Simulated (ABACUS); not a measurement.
## Run report: Mo, band-structure run (part 1 of 2)

System: Mo (Im-3m, 1 atom in the cell).
Method: Kohn-Sham DFT of a periodic cell, BLYP, PseudoDojo NC SR 0.4.1 PBE standard, no spin polarisation (ABACUS 3.10.1).

The structure derives from a Materials Project entry.

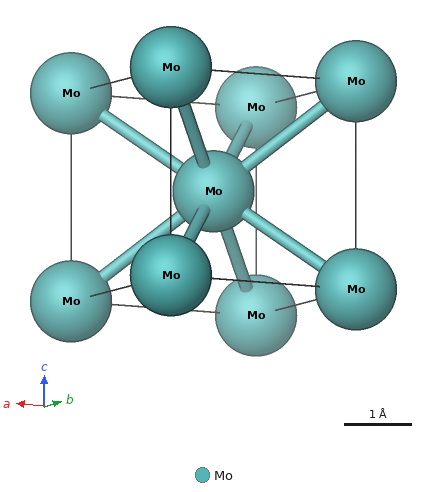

**Figure 1.** The structure (ball-and-stick view of the cell 2 times as large as that of the calculation, set on its symmetry axes, seen at an oblique angle). Near neighbours in the crystal (not all of them lie inside the picture): Mo has 8 Mo at 2.74 Å.

## Summary

```csv
quantity,value
outcome,converged
space group (tolerance 0.01 Å),Im-3m (229)
electrons treated,14
free energy,−1908.6541 eV
Fermi energy of the self-consistent step,21.451 eV
gap on the k-point mesh,none (metallic)
pressure,8.84 GPa
largest force (length of the vector),under 0.001 eV/Å
hardware,"4 threads of AMD EPYC (Zen 4), 16 GiB of memory available, shared host"
```

Points of doubt noted for this run: home made orbitals. The cell is under a pressure of 8.8 GPa at this level, so it is not at its equilibrium volume.

## The input
```
INPUT_PARAMETERS
suffix              Mo
calculation         scf
basis_type          lcao
pseudo_dir          ./
orbital_dir         ./
latname             bcc
symmetry            1
dft_functional      GGA_X_B88+GGA_C_LYP
ecutwfc             100
pseudo_rcut         10
nspin               1
nbands              17
ks_solver           genelpa
smearing_method     fd
smearing_sigma      0.00367493
scf_thr             1e-07
scf_nmax            100
mixing_type         broyden
mixing_beta         0.7
cal_force           1
cal_stress          1
out_mul             1
out_chg             1
out_pot             2
out_elf             1
```

## File STRU
```
ATOMIC_SPECIES
Mo 95.9500 Mo.upf

NUMERICAL_ORBITAL
Mo_confined-atom_7au_3s2p2d1f.orb

LATTICE_CONSTANT
5.9859303812

ATOMIC_POSITIONS
Direct

Mo
0.0
1
0.0000000000 0.0000000000 0.0000000000 1 1 1
```

## File KPT
```
K_POINTS
0
Gamma
11 11 11 0 0 0
```

Command:
```bash
OMP_NUM_THREADS=1 mpirun -np 4 abacus > log
```

## Output
```
ABACUS v3.10.1

               Atomic-orbital Based Ab-initio Computation at UStc

 ------------------------------------------------------------------------------------

 READING GENERAL INFORMATION
                           global_out_dir = OUT.Mo/
                           global_in_card = INPUT
                               pseudo_dir = ./
                              orbital_dir = ./
                                    DSIZE = 4
                                    GSIZE = 1

 READING UNITCELL INFORMATION
                                    ntype = 1
                  lattice constant (Bohr) = 5.98593
              lattice constant (Angstrom) = 3.16762

 READING ATOM TYPE 1
                               atom label = Mo
                      L=0, number of zeta = 3
                      L=1, number of zeta = 2
                      L=2, number of zeta = 2
                      L=3, number of zeta = 1
             number of atom for this type = 1

                        TOTAL ATOM NUMBER = 1
DIRECT COORDINATES
    atom                   x                   y                   z     mag                  vx                  vy                  vz
taud_Mo1            0.0000000000        0.0000000000        0.0000000000  0.0000        0.0000000000        0.0000000000        0.0000000000

                          Volume (Bohr^3) = 107.242
                             Volume (A^3) = 15.8916

 Lattice vectors: (Cartesian coordinate: in unit of a_0)
                 +0.5                +0.5                +0.5
                 -0.5                +0.5                +0.5
                 -0.5                -0.5                +0.5
 Reciprocal vectors: (Cartesian coordinate: in unit of 2 pi/a_0)
                   +1                  -0                  +1
                   -1                  +1                  -0
                   +0                  -1                  +1
 The esolver type has been set to : ksdft_lcao

                PAO radial cut off (Bohr) = 10

 Read in pseudopotential file is Mo.upf
                     pseudopotential type = NC
          exchange-correlation functional = PBE
                 nonlocal core correction = 1
                        valence electrons = 14
                                     lmax = 2
                           number of zeta = 4
                     number of projectors = 6
                           L of projector = 0
                           L of projector = 0
                           L of projector = 1
                           L of projector = 1
                           L of projector = 2
                           L of projector = 2
 XC functional updated to : GGA_X_B88+GGA_C_LYP
          exchange-correlation functional = GGA_X_B88+GGA_C_LYP
     initial pseudo atomic orbital number = 10

 SETUP THE ELECTRONS NUMBER
            electron number of element Mo = 14
      total electron number of element Mo = 14
            AUTOSET number of electrons:  = 14
                           occupied bands = 7
                                   NLOCAL = 26
                                   NBANDS = 17
                                   NBANDS = 17
                                   NLOCAL = 26

%%%%%%%%%%%%%%%%%%%%%%%%%%%%%%%%%%%%%%%%%%%%%%%%%%%%%%%%%%%%%%%%%%%%%%%%%%%%%%%%%%%%%%%%%%%%%%%%%%%%%%%%%%
 Warning: the number of valence electrons in pseudopotential > 6 for Mo: [Kr] 4d5 5s1
 Pseudopotentials with additional electrons can yield (more) accurate outcomes, but may be less efficient.
 If you're confident that your chosen pseudopotential is appropriate, you can safely ignore this warning.
%%%%%%%%%%%%%%%%%%%%%%%%%%%%%%%%%%%%%%%%%%%%%%%%%%%%%%%%%%%%%%%%%%%%%%%%%%%%%%%%%%%%%%%%%%%%%%%%%%%%%%%%%%

 SETUP THE PLANE WAVE BASIS
 energy cutoff for charge/potential (unit:Ry) = 400
            fft grid for charge/potential = [ 36, 36, 36 ]
                        fft grid division = [ 3, 3, 3 ]
        big fft grid for charge/potential = [ 12, 12, 12 ]
                                     nbxx = 432
                                     nrxx = 11664

 SETUP PLANE WAVES FOR CHARGE/POTENTIAL
                    number of plane waves = 14579
                         number of sticks = 809

 PARALLEL PW FOR CHARGE/POTENTIAL
     PROC   COLUMNS(POT)             PW
        1            203           3646
        2            202           3645
        3            202           3644
        4            202           3644
 --------------- sum -------------------
        4            809          14579
                            number of |g| = 167
                                  max |g| = 362
                                  min |g| = 0

----------- Double Check Mixing Parameters Begin ------------
mixing_type: broyden
mixing_beta: 0.7
mixing_gg0: 1
mixing_gg0_min: 0.1
mixing_ndim: 8
----------- Double Check Mixing Parameters End ------------

 LATTICE VECTORS: (CARTESIAN COORDINATE: IN UNIT OF A0)
                 +0.5                +0.5                +0.5
                 -0.5                +0.5                +0.5
                 -0.5                -0.5                +0.5
                       right hand lattice = 1
                                   NORM_A = 0.866025
                                   NORM_B = 0.866025
                                   NORM_C = 0.866025
                           ALPHA (DEGREE) = 70.5288
                           BETA  (DEGREE) = 109.471
                           GAMMA (DEGREE) = 70.5288

 The lattice vectors have been changed (STRU_SIMPLE.cif)

(for optimal symmetric configuration:)
                             BRAVAIS TYPE = 2
                     BRAVAIS LATTICE NAME = 02. Cubic I (body-centered)
                                    ibrav = 2
                                    IBRAV = 2
                                  BRAVAIS = BODY CENTERED CUBIC
                       LATTICE CONSTANT A = 1
Original cell was already a primitive cell.
                        ROTATION MATRICES = 48
              PURE POINT GROUP OPERATIONS = 48
                   SPACE GROUP OPERATIONS = 48
                              POINT GROUP = O_h
               POINT GROUP IN SPACE GROUP = O_h

 SETUP K-POINTS
                                    nspin = 1
                   Input type of k points = Monkhorst-Pack(Gamma)
                                   nkstot = 1331
                       right hand lattice = 1
(for reciprocal lattice: )
                             BRAVAIS TYPE = 3
                     BRAVAIS LATTICE NAME = 03. Cubic F (face-centered)
                                    ibrav = 3
                       right hand lattice = 1
(for k-lattice: )
                             BRAVAIS TYPE = 3
                     BRAVAIS LATTICE NAME = 03. Cubic F (face-centered)
                                    ibrav = 3
                       right hand lattice = 1
                        ROTATION MATRICES = 48
                               nkstot_ibz = 56
K-POINTS REDUCTION ACCORDING TO SYMMETRY
     IBZ    DIRECT_X    DIRECT_Y    DIRECT_Z  WEIGHT  ibz2bz
       1  0.00000000  0.00000000  0.00000000  0.0008       0
       2  0.09090909  0.09090909  0.00000000  0.0090       1
       3  0.18181818  0.18181818  0.00000000  0.0090       2
       4  0.27272727  0.27272727  0.00000000  0.0090       3
       5  0.36363636  0.36363636  0.00000000  0.0090       4
       6  0.45454545  0.45454545  0.00000000  0.0090       5
       7  0.09090909  0.18181818  0.09090909  0.0180      13
       8  0.18181818  0.27272727  0.09090909  0.0361      14
       9  0.27272727  0.36363636  0.09090909  0.0361      15
      10  0.36363636  0.45454545  0.09090909  0.0361      16
      11  0.45454545 -0.09090909  0.45454545  0.0180      17
      12  0.18181818  0.36363636  0.18181818  0.0180      26
      13  0.27272727  0.45454545  0.18181818  0.0361      27
      14  0.45454545 -0.18181818  0.36363636  0.0361      28
      15  0.45454545 -0.27272727  0.27272727  0.0180      39
      16  0.36363636 -0.27272727  0.36363636  0.0180      40
      17  0.09090909  0.09090909  0.09090909  0.0045     133
      18  0.18181818  0.18181818  0.09090909  0.0180     134
      19  0.27272727  0.27272727  0.09090909  0.0180     135
      20  0.36363636  0.36363636  0.09090909  0.0180     136
      21  0.45454545  0.45454545  0.09090909  0.0180     137
      22  0.18181818  0.27272727  0.18181818  0.0180     146
      23  0.27272727  0.36363636  0.18181818  0.0361     147
      24  0.36363636  0.45454545  0.18181818  0.0361     148
      25  0.45454545 -0.18181818  0.45454545  0.0180     149
      26  0.09090909  0.27272727  0.09090909  0.0060     155
      27  0.27272727  0.45454545  0.27272727  0.0180     159
      28  0.45454545 -0.27272727  0.36363636  0.0361     160
      29  0.18181818  0.36363636  0.09090909  0.0180     166
      30  0.36363636 -0.36363636  0.36363636  0.0060     172
[... 26 further k points ...]

                               nkstot now = 56
[... K-POINTS DIRECT COORDINATES: 56 rows ...]

           k-point number in this process = 56
       minimum distributed K point number = 56
[... stars of the k points ...]

[... K-POINTS CARTESIAN COORDINATES: 56 rows ...]

[... K-POINTS DIRECT COORDINATES: 56 rows ...]

 SETUP PLANE WAVES FOR WAVE FUNCTIONS
     energy cutoff for wavefunc (unit:Ry) = 100
              fft grid for wave functions = [ 36, 36, 36 ]
                    number of plane waves = 2899
                         number of sticks = 277

 PARALLEL PW FOR WAVE FUNCTIONS
     PROC   COLUMNS(POT)             PW
        1             70            726
        2             69            724
        3             69            724
        4             69            725
 --------------- sum -------------------
        4            277           2899

 SET NONLOCAL PSEUDOPOTENTIAL PROJECTORS
 max number of nonlocal projetors among all species is 6

 -------------------------------------------
 SELF-CONSISTENT
 -------------------------------------------

 SETUP SEARCHING RADIUS FOR PROGRAM TO SEARCH ADJACENT ATOMS
                  longest orb rcut (Bohr) = 7
   longest nonlocal projector rcut (Bohr) = 1.5
                     search radius (Bohr) = 17
              searching radius is (Bohr)) = 17
         searching radius unit is (Bohr)) = 5.99
                         PeriodicBoundary = 1
                        Radius(unit:lat0) = 2.84
                                   glayer = [ 6, 6, 6 ]
                             glayer_minus = [ 5, 5, 5 ]

Find the coordinate range of the input atom(unit:lat0).
                                  min_tau = [ -7.5, -7.5, -7.5 ]
                                  max_tau = [ 7.5, 7.5, 7.5 ]
                                BoxNumber = [ 11, 11, 11 ]

 SETUP EXTENDED REAL SPACE GRID FOR GRID INTEGRATION
                          real space grid = [ 36, 36, 36 ]
                 big cell numbers in grid = [ 12, 12, 12 ]
             meshcell numbers in big cell = [ 3, 3, 3 ]
                        extended fft grid = [ 20, 20, 20 ]
                dimension of extened grid = [ 53, 53, 53 ]
                            UnitCellTotal = 125
              Atom number in sub-FFT-grid = 1
    Local orbitals number in sub-FFT-grid = 26
                                ParaV.nnr = 25181
                                 init_chg = atomic

 LCAO ALGORITHM --------------- ION=   1  ELEC=   1--------------------------------

 Density error is 0.0877083511202
```
